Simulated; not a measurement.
# SiN (doublet): correlated methods under varied settings at distance Si1–N2 = 1.375 Å

What do other methods and options give for SiN (doublet) at this geometry, and how long do they take?

The runs use an electronic-structure code, Gaussian basis; the settings change from run to run.

24 further runs of the same task are left out: 6 for a known fault of the program, 14 that didn't finish, 4 set aside as unsound or not needed.

**1. The geometry**

The geometry derives from a PBE0/def2-TZVP stationary point (not a proven minimum). One bond is set to the value named and the two fragments are kept rigid.

2 atoms, charge 0, spin multiplicity 2.

Atoms are counted from 1 here; the program's logs count them from 0.

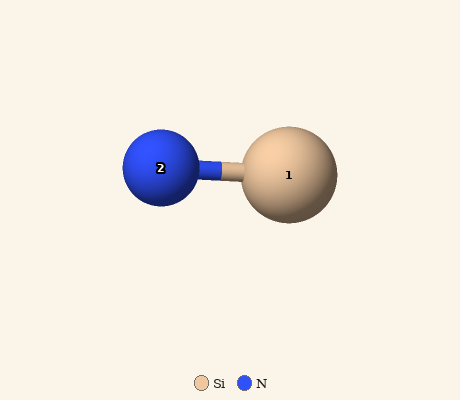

The geometry (silicon light orange, nitrogen blue); atoms are numbered from 1 in the order of the file.

Coordinates:

```csv
atom,x (Å),y (Å),z (Å)
Si1,0.00000,0.00000,0.00000
N2,0.00000,0.00000,1.37500
```

**2. BCCD on ROHF/def2-SVPD**

Input file in.yaml:

```yaml
crystal:
  periodic: [false, false, false]
  atoms:
    - {symbol: Si, position_ang: [0.000000, 0.000000, 0.000000]}
    - {symbol: N, position_ang: [0.000000, 0.000000, 1.375000]}
basis:
  gaussian: {orbitals: def2-SVPD}
magnetization: {spin_polarized: false, initial_magnetization: 1}
hamiltonian: {pseudopotentials: {relativity: scalar}}
correlation: {method: bccd, electrons: outside_noble_gas}
accuracy: high
output: {forces: true}
```

The run is started by

```console
$ dft run in.yaml --threads 1 --pin off --events-out ev --progress --plain --max-ram 2393MiB
```

Output:

```text
Functional definition: HF
  name "HF"
  cite "Fock, Z. Phys. 61, 126 (1930) doi:10.1007/BF01340294"
  parent pbe
  exchange = exact_x
  correlation = 0
756 factors; integrals over basis functions are off by at most 3.7e-9 eV
mean field evaluation 1: about -9344.5814 eV, gradient 4.3e1 eV
mean field evaluation 2: about -9344.6350 eV, gradient 4.3e1 eV
mean field evaluation 4: about -9350.3779 eV, gradient 2.7e0 eV
mean field evaluation 8: about -9350.8866 eV, gradient 2.3e0 eV
mean field evaluation 16: about -9351.1146 eV, gradient 4.3e-6 eV
mean field evaluation 32: about -9350.5918 eV, gradient 4.3e-1 eV
mean field evaluation 64: about -9350.9733 eV, gradient 1.1e0 eV
mean field evaluation 96: about -9350.5933 eV, gradient 3.0e-3 eV
mean field evaluation 128: about -9350.5933 eV, gradient 4.2e-3 eV
mean field evaluation 160: about -9343.4224 eV, gradient 1.8e-4 eV
mean field evaluation 192: about -9343.5019 eV, gradient 3.9e1 eV
mean field -9351.11458353 eV, -343.6471225315 hartree, gradient 3.3e-8 eV, S^2 0.750000; 9 other end points of the search recorded, 0 dependent functions left out
mean field evaluation 224: about -9351.2790 eV, gradient 9.2e-1 eV
mean field evaluation 256: about -9350.6766 eV, gradient 1.9e-1 eV
mean field evaluation 288: about -9350.6569 eV, gradient 1.2e0 eV
determinant -9351.11458353 eV, -343.6471225315 hartree, with singles and doubles -9357.83395305 eV, -343.8940548071 hartree
determinant -9350.59327548 eV, -343.6279648140 hartree, with singles and doubles -9356.77730396 eV, -343.8552236692 hartree
6 core orbitals not correlated: weight in the atoms' cores, before any rotation towards them, 1.000 or more for the frozen orbitals, at most 0.000 for the correlated occupied ones
reference -9351.11458353 eV, -343.6471225315 hartree; 5, 4 occupied and 33, 34 virtual orbitals, 756 factors
second order -5.89829797 eV of doubles, -0.08694156 eV of singles
cycle   1  -6.65643278 eV  change    6.3e-2 eV  update   3.1e-2
cycle   2  -6.69049491 eV  change   -3.4e-2 eV  update   1.0e-2
cycle   3  -6.67994988 eV  change    1.1e-2 eV  update   7.3e-3
cycle   4  -6.66985027 eV  change    1.0e-2 eV  update   5.1e-3
cycle   5  -6.66626278 eV  change    3.6e-3 eV  update   3.4e-3
cycle   6  -6.66486085 eV  change    1.4e-3 eV  update   1.7e-3
cycle   7  -6.66383412 eV  change    1.0e-3 eV  update   6.8e-4
cycle   8  -6.66371478 eV  change    1.2e-4 eV  update   2.8e-4
cycle   9  -6.66372350 eV  change   -8.7e-6 eV  update   1.4e-4
cycle  10  -6.66373199 eV  change   -8.5e-6 eV  update   6.6e-5
cycle  11  -6.66377963 eV  change   -4.8e-5 eV  update   3.0e-5
cycle  12  -6.66376797 eV  change    1.2e-5 eV  update   1.4e-5
cycle  13  -6.66377039 eV  change   -2.4e-6 eV  update   6.0e-6
cycle  14  -6.66376845 eV  change    1.9e-6 eV  update   2.4e-6
cycle  15  -6.66376871 eV  change   -2.7e-7 eV  update   1.0e-6
cycle  16  -6.66376876 eV  change   -4.8e-8 eV  update   3.8e-7
cycle  17  -6.66376888 eV  change   -1.2e-7 eV  update   2.0e-7
cycle  18  -6.66376904 eV  change   -1.7e-7 eV  update   9.3e-8
cycle  19  -6.66376911 eV  change   -6.2e-8 eV  update   5.6e-8
cycle  20  -6.66376837 eV  change    7.3e-7 eV  update   1.1e-7
cycle  21  -6.66376841 eV  change   -3.1e-8 eV  update   4.4e-8
cycle  22  -6.66376836 eV  change    4.3e-8 eV  update   1.9e-8
cycle  23  -6.66376836 eV  change  -8.1e-10 eV  update   9.0e-9
cycle  24  -6.66376837 eV  change   -3.9e-9 eV  update   3.0e-9
cycle  25  -6.66376837 eV  change   3.2e-10 eV  update   1.1e-9
the calculation of the forces begins
Total energy: -9357.77835189 eV, -343.8920115021 hartree
Relativity: scalar
Atom 0 at     0.000000     0.000000     0.000000 Å, force     0.000000     0.000000   -17.986690 eV/Å
Atom 1 at     0.000000     0.000000     1.375000 Å, force    -0.000000    -0.000000    17.986690 eV/Å
Dipole moment:    -0.000000    -0.000000    -0.407116 e Å
```

Wall time 8 s (1 thread of Arm Neoverse V1, shared host).

From the report: correlation -6.6638 eV; largest double amplitude 0.07.

**3. CCSD/def2-mTZVP**

Input file in.yaml:

```yaml
crystal:
  periodic: [false, false, false]
  atoms:
    - {symbol: Si, position_ang: [0.000000, 0.000000, 0.000000]}
    - {symbol: N, position_ang: [0.000000, 0.000000, 1.375000]}
basis:
  gaussian: {orbitals: def2-mTZVP}
magnetization: {spin_polarized: true, initial_magnetization: 1}
hamiltonian: {xc: {name: r2SCAN}}
correlation: {method: ccsd, electrons: all}
```

The command is unchanged.

Output:

```text
Functional definition: r2SCAN
  name "r2SCAN"
  cite "Furness, Kaplan, Ning, Perdew & Sun, J. Phys. Chem. Lett. 11, 8208 (2020) doi:10.1021/acs.jpclett.0c02405"
  cite "Furness, Kaplan, Ning, Perdew & Sun, J. Phys. Chem. Lett. 11, 9248 (2020) doi:10.1021/acs.jpclett.0c03077"
  parent r2scan
  parameter k0 = 0.174
  parameter k1 = 0.065
  parameter a1 = 4.9479
  exchange = r2scan_x(k0 = k0, k1 = k1, a1 = a1)
  correlation = r2scan_c
336 factors; integrals over basis functions are off by at most 1.2e-3 eV
mean field evaluation 1: about -9340.3601 eV, gradient 6.6e1 eV
mean field evaluation 2: about -9340.3562 eV, gradient 6.6e1 eV
mean field evaluation 4: about -9354.7185 eV, gradient 2.9e1 eV
mean field evaluation 8: about -9361.5229 eV, gradient 1.4e0 eV
mean field evaluation 16: about -9361.5317 eV, gradient 8.0e-4 eV
mean field evaluation 32: about -9323.2358 eV, gradient 3.1e1 eV
mean field -9361.53173359 eV, -344.0299457353 hartree, gradient 2.8e-6 eV, S^2 0.762977; 2 other end points of the search recorded, 0 dependent functions left out
reference -9339.44365443 eV, -343.2182237979 hartree; 11, 10 occupied and 30, 31 virtual orbitals, 336 factors
second order -8.34028878 eV of doubles, -0.33049922 eV of singles
cycle   1  -7.96916849 eV  change    7.0e-1 eV  update   1.2e-1
cycle   2  -8.36477124 eV  change   -4.0e-1 eV  update   4.6e-2
cycle   3  -8.44674795 eV  change   -8.2e-2 eV  update   1.4e-2
cycle   4  -8.44965271 eV  change   -2.9e-3 eV  update   5.2e-3
cycle   5  -8.45156628 eV  change   -1.9e-3 eV  update   3.1e-3
cycle   6  -8.45092427 eV  change    6.4e-4 eV  update   1.7e-3
cycle   7  -8.45046418 eV  change    4.6e-4 eV  update   7.4e-4
cycle   8  -8.45046950 eV  change   -5.3e-6 eV  update   3.5e-4
cycle   9  -8.45024325 eV  change    2.3e-4 eV  update   1.7e-4
cycle  10  -8.45012760 eV  change    1.2e-4 eV  update   8.6e-5
cycle  11  -8.45016292 eV  change   -3.5e-5 eV  update   4.2e-5
cycle  12  -8.45010533 eV  change    5.8e-5 eV  update   2.1e-5
cycle  13  -8.45012387 eV  change   -1.9e-5 eV  update   8.4e-6
Total energy: -9347.89377829 eV, -343.5287601223 hartree
```

Run time: 3.2 s. Hardware: 1 thread of Arm Neoverse V1, shared host.

From the report: ⟨S²⟩ of the determinant 0.763 (pure doublet: 0.75); correlation -8.4501 eV; T1 0.006; largest double amplitude 0.07. The orbitals are Kohn-Sham ones, so correlation energy and T1 don't compare with those on Hartree-Fock orbitals.

**4. BCCD(T) on UHF/cc-pVDZ**

Input file in.yaml:

```yaml
crystal:
  periodic: [false, false, false]
  atoms:
    - {symbol: Si, position_ang: [0.000000, 0.000000, 0.000000]}
    - {symbol: N, position_ang: [0.000000, 0.000000, 1.375000]}
basis:
  gaussian: {orbitals: cc-pVDZ, fitting: {mean_field: def2-universal-jkfit}}
magnetization: {spin_polarized: true, initial_magnetization: 1}
hamiltonian: {pseudopotentials: {relativity: scalar}}
correlation: {method: bccd_t, electrons: all, diis_vectors: 2}
accuracy: high
scf: {lower_state_search: light}
```

The command is unchanged.

Output:

```text
Functional definition: HF
  name "HF"
  cite "Fock, Z. Phys. 61, 126 (1930) doi:10.1007/BF01340294"
  parent pbe
  exchange = exact_x
  correlation = 0
205 factors; integrals over basis functions are off by at most 1.8e-2 eV
mean field evaluation 1: about -9348.6791 eV, gradient 3.2e1 eV
mean field evaluation 2: about -9346.6347 eV, gradient 3.9e1 eV
mean field evaluation 4: about -9354.5455 eV, gradient 2.4e0 eV
mean field evaluation 8: about -9354.9334 eV, gradient 2.5e-1 eV
mean field evaluation 16: about -9354.7485 eV, gradient 1.6e0 eV
mean field evaluation 32: about -9354.7569 eV, gradient 9.2e-1 eV
mean field evaluation 64: about -9354.2659 eV, gradient 1.3e-1 eV
mean field evaluation 96: about -9354.2676 eV, gradient 5.6e-4 eV
mean field evaluation 128: about -9349.9410 eV, gradient 2.0e-1 eV
mean field evaluation 160: about -9350.0051 eV, gradient 1.5e-4 eV
mean field evaluation 192: about -9350.3326 eV, gradient 1.1e1 eV
mean field evaluation 224: about -9348.2947 eV, gradient 9.7e0 eV
mean field evaluation 256: about -9351.2261 eV, gradient 7.7e0 eV
mean field evaluation 288: about -9348.3190 eV, gradient 5.4e0 eV
mean field evaluation 320: about -9347.1010 eV, gradient 1.9e0 eV
mean field evaluation 352: about -9354.1827 eV, gradient 9.9e-1 eV
mean field evaluation 384: about -9354.9368 eV, gradient 1.9e-2 eV
mean field evaluation 416: about -9347.3435 eV, gradient 1.3e1 eV
mean field -9354.93683052 eV, -343.7875875179 hartree, gradient 2.8e-8 eV, S^2 0.840908; 7 other end points of the search recorded, 0 dependent functions left out
determinant -9354.93683052 eV, -343.7875875179 hartree, with singles and doubles -9361.42528179 eV, -344.0260337040 hartree
determinant -9354.26759099 eV, -343.7629934185 hartree, with singles and doubles -9360.32179883 eV, -343.9854814530 hartree
reference -9354.93683052 eV, -343.7875875179 hartree; 11, 10 occupied and 21, 22 virtual orbitals, 205 factors
second order -5.73239482 eV of doubles, -0.00000000 eV of singles
cycle   1  -6.42163194 eV  change    6.7e-2 eV  update   3.0e-2
cycle   2  -6.45541114 eV  change   -3.4e-2 eV  update   9.9e-3
cycle   3  -6.44325966 eV  change    1.2e-2 eV  update   7.7e-3
cycle   4  -6.43207463 eV  change    1.1e-2 eV  update   5.6e-3
cycle   5  -6.43197397 eV  change    1.0e-4 eV  update   3.5e-3
cycle   6  -6.42865492 eV  change    3.3e-3 eV  update   1.8e-3
cycle   7  -6.42976199 eV  change   -1.1e-3 eV  update   8.7e-4
cycle   8  -6.42941530 eV  change    3.5e-4 eV  update   5.1e-4
cycle   9  -6.42983349 eV  change   -4.2e-4 eV  update   2.3e-4
cycle  10  -6.42968585 eV  change    1.5e-4 eV  update   1.6e-4
cycle  11  -6.42969681 eV  change   -1.1e-5 eV  update   1.1e-4
cycle  12  -6.42972842 eV  change   -3.2e-5 eV  update   7.4e-5
cycle  13  -6.42972554 eV  change    2.9e-6 eV  update   5.8e-5
cycle  14  -6.42974726 eV  change   -2.2e-5 eV  update   4.0e-5
cycle  15  -6.42977156 eV  change   -2.4e-5 eV  update   2.7e-5
cycle  16  -6.42979333 eV  change   -2.2e-5 eV  update   1.9e-5
cycle  17  -6.42980173 eV  change   -8.4e-6 eV  update   1.1e-5
cycle  18  -6.42980672 eV  change   -5.0e-6 eV  update   7.9e-6
cycle  19  -6.42981133 eV  change   -4.6e-6 eV  update   5.8e-6
cycle  20  -6.42981235 eV  change   -1.0e-6 eV  update   4.1e-6
cycle  21  -6.42981158 eV  change    7.7e-7 eV  update   3.3e-6
cycle  22  -6.42981134 eV  change    2.4e-7 eV  update   2.4e-6
cycle  23  -6.42981059 eV  change    7.5e-7 eV  update   1.7e-6
cycle  24  -6.42980941 eV  change    1.2e-6 eV  update   1.4e-6
cycle  25  -6.42980814 eV  change    1.3e-6 eV  update   9.2e-7
cycle  26  -6.42980798 eV  change    1.6e-7 eV  update   6.4e-7
cycle  27  -6.42980734 eV  change    6.4e-7 eV  update   4.9e-7
cycle  28  -6.42980721 eV  change    1.2e-7 eV  update   3.3e-7
cycle  29  -6.42980737 eV  change   -1.5e-7 eV  update   2.4e-7
cycle  30  -6.42980692 eV  change    4.5e-7 eV  update   1.9e-7
cycle  31  -6.42980700 eV  change   -8.7e-8 eV  update   1.4e-7
cycle  32  -6.42980715 eV  change   -1.4e-7 eV  update   1.1e-7
cycle  33  -6.42980725 eV  change   -1.1e-7 eV  update   8.3e-8
cycle  34  -6.42980731 eV  change   -6.3e-8 eV  update   5.7e-8
cycle  35  -6.42980719 eV  change    1.3e-7 eV  update   4.8e-8
cycle  36  -6.42980723 eV  change   -4.0e-8 eV  update   2.9e-8
cycle  37  -6.42980722 eV  change    5.1e-9 eV  update   1.8e-8
cycle  38  -6.42980724 eV  change   -1.4e-8 eV  update   1.2e-8
cycle  39  -6.42980725 eV  change   -9.2e-9 eV  update   6.1e-9
cycle  40  -6.42980725 eV  change  -8.0e-10 eV  update   3.6e-9
cycle  41  -6.42980725 eV  change   -2.0e-9 eV  update   2.6e-9
cycle  42  -6.42980725 eV  change  -1.4e-10 eV  update   1.9e-9
cycle  43  -6.42980725 eV  change   3.0e-10 eV  update   1.5e-9
cycle  44  -6.42980725 eV  change   4.7e-10 eV  update   1.2e-9
cycle  45  -6.42980725 eV  change   7.5e-10 eV  update  8.9e-10
perturbative correction -0.36143910 eV, -0.0132826418 hartree
Total energy: -9361.72807687 eV, -344.0371612177 hartree
Relativity: scalar
```

Wall time 3.9 s (1 thread of Arm Neoverse V1, shared host).

From the report: ⟨S²⟩ of the determinant 0.841 (pure doublet: 0.75); correlation -6.7912 eV; largest double amplitude 0.08.

(Continued in part 2 of 2.)
